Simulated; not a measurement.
# MgF2 (P4_2/mnm): Cs_Mg, q = 0, part 2 of 2

How does the lattice of MgF2 (P4_2/mnm) respond to Cs_Mg at charge 0, and which states lie at the filling edge? The model is a cell of 72 host atoms with 1 Mg taken out and 1 Cs put in.

Plane-wave PAW DFT, PBEsol; relaxation and single points of a defect supercell.

So far: The starting structure; Geometry, PBEsol.

## 2. Geometry, PBEsol (continued)

Level of this step: plane-wave PAW DFT, PBEsol; relaxation of all atoms of a defect supercell; PAW set soft_1.

Relaxation path:

| step | energy less that of the first step (eV) | largest force component (eV/Å) |
| --- | --- | --- |
| 1 | 0.0000 | 9.2094 |
| 2 | -7.8468 | 3.6351 |
| 3 | -11.1883 | 0.9632 |
| 4 | -11.7224 | 0.3903 |
| 5 | -11.8109 | 0.2444 |
| 6 | -11.9174 | 0.1979 |
| 7 | -11.8869 | 0.5133 |
| 8 | -11.9564 | 0.1727 |
| 9 | -11.9623 | 0.0463 |
| 10 | -11.9622 | 0.0383 |
| 11 | -11.9623 | 0.0462 |
| 12 | -11.9622 | 0.0386 |
| 13 | -11.9633 | 0.0071 |

Relaxation steps 7, 10, 12 were tried and not accepted.

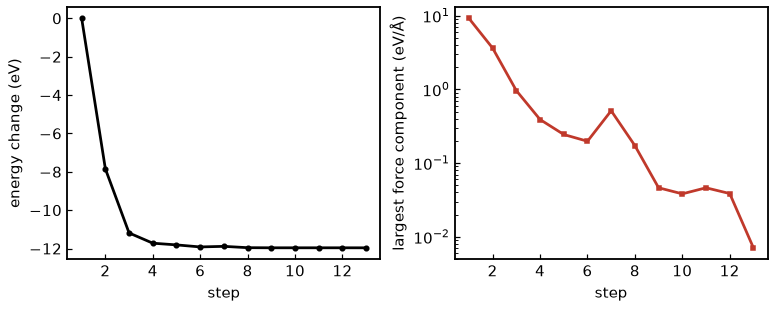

Energy and largest force along the relaxation.

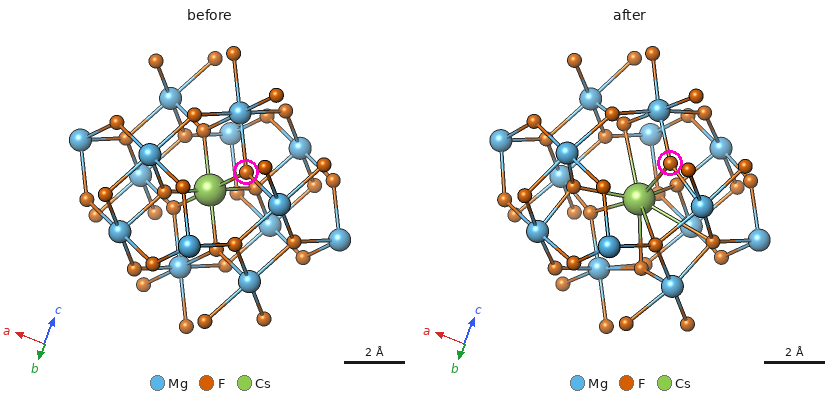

Before and after: the atoms that start within 5 Å of the centre. F34, which moves most, is ringed if it is among them.

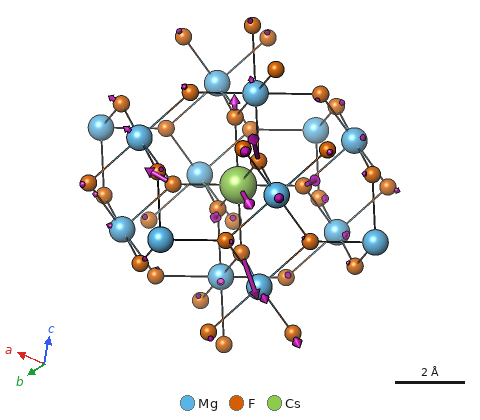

Displacements in the relaxation from the typed sites near the centre, exaggerated, the mean shift taken out; the longest in the cell stands for 0.69 Å.

The atoms that moved most (Å, from the sites as typed, ahead of the random displacement, the mean shift of all atoms taken out):

```csv
atom,dx,dy,dz,length
F34,-0.005,0.383,0.575,0.691
F28,-0.375,0.011,-0.571,0.684
Cs68,-0.379,0.368,0.005,0.528
F15,0.000,-0.438,-0.062,0.442
F71,0.424,0.004,0.059,0.429
F54,0.085,-0.049,0.239,0.258
F48,0.051,-0.080,-0.233,0.251
F21,-0.131,0.172,0.064,0.225
```

The largest force component ends at 0.0071 eV/Å, within the tolerance of 0.02 eV/Å. The energy fell by 11.96 eV, counted from the randomly displaced start.

Neighbours of Cs68 at the end:

```csv
atom,distance (Å)
F34,2.359
F28,2.362
F15,2.441
F71,2.446
F54,2.603
F48,2.604
F35,3.009
F33,3.013
```

## 3. Levels and charges at this geometry

Defect states can disperse in a cell of this size, so the energy is taken again at a 2×2×2 shifted mesh, on the relaxed structure. This run also reports how far each state near the gap is spread, and the spin density at the nuclei.

The sampling is now a 2×2×2 shifted mesh.

Contents of q0_M1.point/input.yaml:

```yaml
crystal:
  checkpoint: "../q0_M1.relax.run"
  host: checkpoint
basis:
  ecutwfc: 420
  xc_grid: 2
hamiltonian:
  xc: pbesol
  pseudopotentials: { kind: paw, paw: { folder: soft_1 }, xc_functional: pbe }
kpoints:
  mp_grid: { grid: [2, 2, 2], shift: [0.5, 0.5, 0.5] }
magnetization:
  spin_polarized: true
  initial_magnetization: 1
  spin_locking: { lock_magnetization: hard }
scf:
  occupations: { method: fermi_dirac, width: 0.01 }
  max_iter: 60
output:
  forces: true
  eigenvalues: true
  charged_corrections:
    epsilon: [2.03, 2.03, 2.06]
    static_epsilon: [5.73, 5.73, 4.84]
    defect_position: [0.5, 0.5, 0.666667]
  eigenstates: { localisation: true }
  populations: true
  efg: {}
checkpoint:
  read: "../q0_M1.relax.run"
  write: "../q0_M1.point.run"
  compress: false
  write_wavefunctions: false
  write_every: 100000
```

Started as:

```
dft run input.yaml --threads 4 --pin off --max-ram 15073MiB --backend cpu --events-out ev --progress --plain --runs-dir out
```

Numbers of over 12 decimals in the logs are rounded to 6 here.

Output:

```text
[...]
crystal.checkpoint: the structure is that of <dir>, a `relax` run, at its step 13: its result, under pbesol at a charge of 0 e; 72 atoms read, 0 with a starting moment; crystal.structure_sha256 for this input is
Cs: output.efg is read without spin–orbit coupling, which moves field gradients at and beside such atoms by some per cent and up to a factor of two; PAW files take it under magnetization.noncollinear and magnetization.spin_orbit
[...]
Crystal: 72 atoms, lattice volume = 791.292 Å³
Basis set: ecut = 420 eV, 15483 PW (Γ), exchange–correlation on 128×128×128 points (8 copies of the dense FFT grid, shifted against one another)
Bands: 360, of which v1, the nominal top of the filled ones, is band 288 counted from 1 (287 counted from 0)
Symmetry: 1 space group operations
[...]
k-points: 4 of 8 (time reversal used)
[...]
Stability of the state it starts from, as read at its close in the collinear treatment: not read negative (Ritz values of 1 − χ₀K, real part plus size of imaginary part, from 0.99 to 1.0, by its mixing steps under no symmetry); [...]
Starting moments: Σ|m| = 1 μB on 72 of 72 sites; this step starts from the density that it was given
[...]
iter 1 solved again at ethr=6.74e-8 eV; its pass at ethr=3.10e-3 eV (dr2=3.87e-4 eV) is discarded
[...]
SCF iter   7: F=-88096.131457 eV  HF=-88096.131457 eV  |F-HF|=7.28e-11  |Δ(HF+E_count)|=   8.67e-9  Δρ=3.26e-7 (↑2.56e-7 ↓3.26e-7)  dr2=1.74e-9  dr2_m=1.87e-10  M=1.000 μB ∫|m|=1.085 μB  ethr=1.24e-11  ⟨swp⟩=3.0  Hψ=6776  notcnv=0
SCF 1 converged in 7 iterations: F = -88096.131457 eV  dr2 = 1.74e-9
[...]
SCF converged after 7 iterations
[...]
Magnetization: 1.0000 μB (288.0000 up, 287.0000 down)
Absolute magnetization: 1.0840 μB (∫|ρ↑−ρ↓|, with the PAW one-centre terms)
[...]
Per-site moments (μB) at R_I (Å): [(-7.200904417830795e-6, 0.811972), (2.206108965246265e-6, 0.810967), (-1.393198641172463e-5, 0.829230), [... 69 left out ...]
Free energy (F): -88096.131457 eV
[...]
Internal energy: -88096.131457 eV  (E = F + TS)
E sigma→0 (E₀):  -88096.131457 eV
Fermi energy:    3.289839 (↑ 6.595729, ↓ 3.289809) eV
[...]
--- Forces (eV/Å), atoms counted from 1 ---
  atom   1  Mg    -0.00124561     0.00135142     0.00140984
  atom   2  Mg     0.00169543     0.00014393     0.00133130
  [... 12 atoms left out ...]
  atom  15  F     -0.00315921    -0.00342884     0.00331682
  [... 12 atoms left out ...]
  atom  28  F     -0.00267157     0.00104182    -0.00043729
  [... 4 atoms left out ...]
  atom  33  F      0.00015210     0.00115171    -0.00092002
  atom  34  F      0.00056737    -0.00020528    -0.00198794
  [... 13 atoms left out ...]
  atom  48  F      0.00492066    -0.00385617     0.00202369
  [... 5 atoms left out ...]
  atom  54  F      0.00192692    -0.00298991    -0.00121379
  [... 1 atom left out ...]
  atom  56  Mg    -0.00303399     0.00362551     0.00037260
  [... 5 atoms left out ...]
  atom  62  Mg    -0.00343680     0.00245792    -0.00512175
  [... 5 atoms left out ...]
  atom  68  Cs    -0.00322826     0.00557078     0.00286569
  [... 2 atoms left out ...]
  atom  71  F      0.00215503     0.00261135    -0.00213826
  [... 1 atom left out ...]
  max |Σ_I F_I| component: 2.25e-5 eV/Å
--- PAW observables at the nuclei: V_zz in 10²¹ V/m², potentials from the cell's mean, atoms counted from 1 ---
  [... 28 lines on atoms farther from the defect left out ...]
  atom  15  F  V_zz =    +3.686958   η = 0.7932   by run symmetry: allowed
            electrostatic potential = -736.418887 V   contact ρ = 3115.880807 e/Å³   contact ρ_s (e/Å³): all electrons +0.068459, valence +0.183778
  [... 24 lines on atoms farther from the defect left out ...]
  atom  28  F  V_zz =    -7.817981   η = 0.6990   by run symmetry: allowed
[...]
atom  33  F  V_zz =    -4.278778   η = 0.1452   by run symmetry: allowed
[...]
atom  34  F  V_zz =    -7.914135   η = 0.7251   by run symmetry: allowed
[...]
atom  48  F  V_zz =    -5.141474   η = 0.9365   by run symmetry: allowed
[...]
atom  54  F  V_zz =    -5.105653   η = 0.9582   by run symmetry: allowed
[...]
atom  56  Mg V_zz =    -0.962815   η = 0.5140   by run symmetry: allowed
[...]
atom  62  Mg V_zz =    -0.950136   η = 0.5259   by run symmetry: allowed
[...]
atom  68  Cs V_zz =   +84.136465   η = 0.0140   by run symmetry: allowed
[...]
atom  71  F  V_zz =    +3.699774   η = 0.7824   by run symmetry: allowed
[...]
--- Band table (eV; the first three rows and the last of 8) ---
[...]
[... further k-points left out ...]
--- Löwdin populations: 72 sites ---
  site symbol       q [e]    m [muB]
     0     Mg      8.3446    -0.0000
     1     Mg      8.3437    -0.0000
  [... 12 atoms left out ...]
    14      F      7.7367     0.0620
  [... 12 atoms left out ...]
    27      F      7.6434     0.1836
  [... 4 atoms left out ...]
    32      F      7.7697     0.0009
    33      F      7.6403     0.1874
  [... 13 atoms left out ...]
    47      F      7.7399     0.0618
  [... 5 atoms left out ...]
    53      F      7.7408     0.0608
  [... 1 atom left out ...]
    55     Mg      8.3459    -0.0006
  [... 5 atoms left out ...]
    61     Mg      8.3458    -0.0006
  [... 5 atoms left out ...]
    67     Cs      7.8236     0.2986
  [... 2 atoms left out ...]
    70      F      7.7386     0.0597
  [... 1 atom left out ...]
  spilling = 0.004393 (of n_electrons = 575.000000)
```

Wall time 2.8 min (4 threads of Arm Neoverse V2, shared host); peak memory 5.4 GiB.

The column dr2 measures how far the density is from self-consistency, as an energy; F and HF (Harris–Foulkes) agree once it is small.

Under PBEsol at a 2×2×2 shifted mesh the largest force component on this structure is 0.01 eV/Å.

From eigenstates.tsv, first k-point; energies on the run's zero. The participation number counts the atoms that a state is spread over, of 72; bands count from 0.

| spin | band | energy (eV) | occupation | participation | largest share on | share |
| --- | --- | --- | --- | --- | --- | --- |
| down | 281 | 2.266 | 1.00 | 21.2 | F71 | 0.13 |
| down | 282 | 2.332 | 1.00 | 15.4 | F48 | 0.16 |
| down | 283 | 2.378 | 1.00 | 13.0 | F54 | 0.18 |
| down | 284 | 2.486 | 1.00 | 28.6 | F54 | 0.09 |
| down | 285 | 2.869 | 1.00 | 8.3 | Cs68 | 0.21 |
| down | 286 | 3.100 | 1.00 | 6.0 | F15 | 0.23 |
| down | 287 | 3.471 | 0.00 | 6.3 | Cs68 | 0.27 |
| down | 288 | 10.140 | 0.00 | 69.4 | F18 | 0.02 |
| down | 289 | 11.300 | 0.00 | 54.4 | F18 | 0.03 |
| down | 290 | 11.352 | 0.00 | 53.4 | F3 | 0.04 |
| down | 291 | 11.533 | 0.00 | 55.4 | F11 | 0.04 |
| up | 282 | 2.300 | 1.00 | 19.4 | F48 | 0.13 |
| up | 283 | 2.342 | 1.00 | 13.6 | F54 | 0.17 |
| up | 284 | 2.457 | 1.00 | 28.8 | F54 | 0.09 |
| up | 285 | 2.692 | 1.00 | 9.3 | Cs68 | 0.20 |
| up | 286 | 2.902 | 1.00 | 8.7 | Cs68 | 0.23 |
| up | 287 | 3.047 | 1.00 | 7.1 | Cs68 | 0.24 |
| up | 288 | 10.135 | 0.00 | 69.4 | F18 | 0.02 |
| up | 289 | 11.294 | 0.00 | 54.4 | F18 | 0.03 |
| up | 290 | 11.346 | 0.00 | 53.5 | F3 | 0.04 |
| up | 291 | 11.528 | 0.00 | 55.4 | F11 | 0.04 |
| up | 292 | 12.223 | 0.00 | 44.5 | Cs68 | 0.06 |

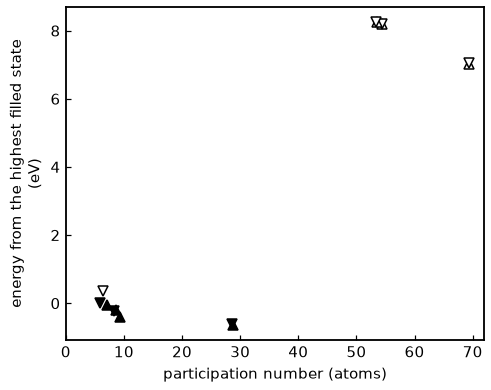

States next to the filling edge at the first k-point: energy against spread. Filled marks are occupied, open marks empty; triangles up and down are the spins.

Under PBEsol at the first k-point of a 2×2×2 shifted mesh, the highest filled state is spin down, spread over 6 of 72 atoms, and the lowest empty one, 0.37 eV above it, is spin down, spread over 6 of 72 atoms.

Valence electrons by atom (Löwdin), nearest atoms first, with the excess over far atoms of the same element, which can also hold differences between inequivalent host sites (the log counts sites from 0):

```csv
atom,distance from the centre (Å),electrons,excess
Cs68,0.53,7.824,-
F48,2.24,7.740,-0.034
F54,2.25,7.741,-0.033
F71,2.31,7.739,-0.035
F15,2.32,7.737,-0.037
F28,2.64,7.643,-0.131
F34,2.64,7.640,-0.134
Mg56,3.15,8.346,0.002
```

The largest moments in the atoms' spheres: Cs68 0.20, F34 0.18, F28 0.18, F48 0.06, F15 0.06, F54 0.06 μB.

Isotropic hyperfine couplings from the contact spin densities (Fermi contact term with core polarisation, no dipolar part), the largest:

| atom | isotope | distance from the centre (Å) | contact spin density (e/Å³) | A (MHz) |
| --- | --- | --- | --- | --- |
| F34 | 19F | 2.64 | 0.192 | 119.4 |
| F28 | 19F | 2.64 | 0.188 | 117.3 |
| F48 | 19F | 2.24 | 0.0942 | 58.7 |
| F54 | 19F | 2.25 | 0.0916 | 57.1 |
| F15 | 19F | 2.32 | 0.0685 | 42.7 |
| F71 | 19F | 2.31 | 0.0662 | 41.3 |
| Cs68 | 133Cs | 0.53 | -0.143 | -12.5 |
| F22 | 19F | 4.77 | 0.0157 | 9.8 |
| F21 | 19F | 4.87 | 0.0115 | 7.2 |
| F29 | 19F | 4.87 | 0.0105 | 6.6 |

From the caveats of place-levels on the PBEsol run of this state at a 2×2×2 shifted mesh, each cut to its opening words:

- charge 0 (1 μB): its displacements don't fall off away from the defect: farther atoms stand 0.049 Å off the host's places

## 4. Outcome

```yaml
charge: 0
total_moment: 1.00 μB, locked in the input
energy_gained_in_the_first_finished_relaxation_of_this_state_as_set_up: 11.96 eV, from the randomly displaced start
largest_displacement_from_the_ideal_sites: 0.69 Å
neighbours_of_cs68: F 2.36, F 2.36, F 2.44, F 2.45, F 2.60, F 2.60 Å
move_of_cs68_off_its_site: 0.53 Å
highest_filled_state_at_the_first_k_point: spin down, spread over 6 of 72 atoms
lowest_empty_state_at_the_first_k_point: 0.37 eV above it, spin down, spread over 6 of 72 atoms
largest_moment_in_an_atom_s_sphere: 0.20 μB on Cs68; 1 other comes within a tenth of that
largest_contact_hyperfine_coupling: 119 MHz (19F, F34)
```

At charge 0 the cell relaxes by 11.96 eV from its start (a figure that depends in part on that start) in its first finished relaxation; after the last one (PBEsol) atoms stand up to 0.69 Å from the ideal sites; at the first k-point the highest filled state is spread over 6 of 72 atoms and the lowest empty one lies 0.37 eV above it. place-levels (PBEsol) holds charge 0 at 1 μB, and puts (+1/0) at 0.23 eV and (0/−1) at 1.40 eV above the valence top, with a gap of 6.89 eV. The energy fell by 11.963 eV from the randomly displaced start; against the sites as typed, F34 ends farthest off, by 0.69 Å, once the mean shift is taken out. Limits: PBEsol makes the gap too small and tends to spread out bound carriers; spin–orbit coupling, which can matter with heavy atoms, is left out.

[Logs are printed without paths, hosts, clocks, repeated set-up lines and the standing remarks that a program may print on its own settings, such as how far it seeks lower states.]

[Hosts, paths, dates, database ids (printed as entryN), source tags and the programs' standing remarks are cut or masked in the printed files.]

[A defect's name tells the site on which it was built; relaxed atoms can leave that site.]

[For some hosts the program warned that the k-mesh of the response run may be too coarse for force constants and the static dielectric constant; such warnings are not shown here.]
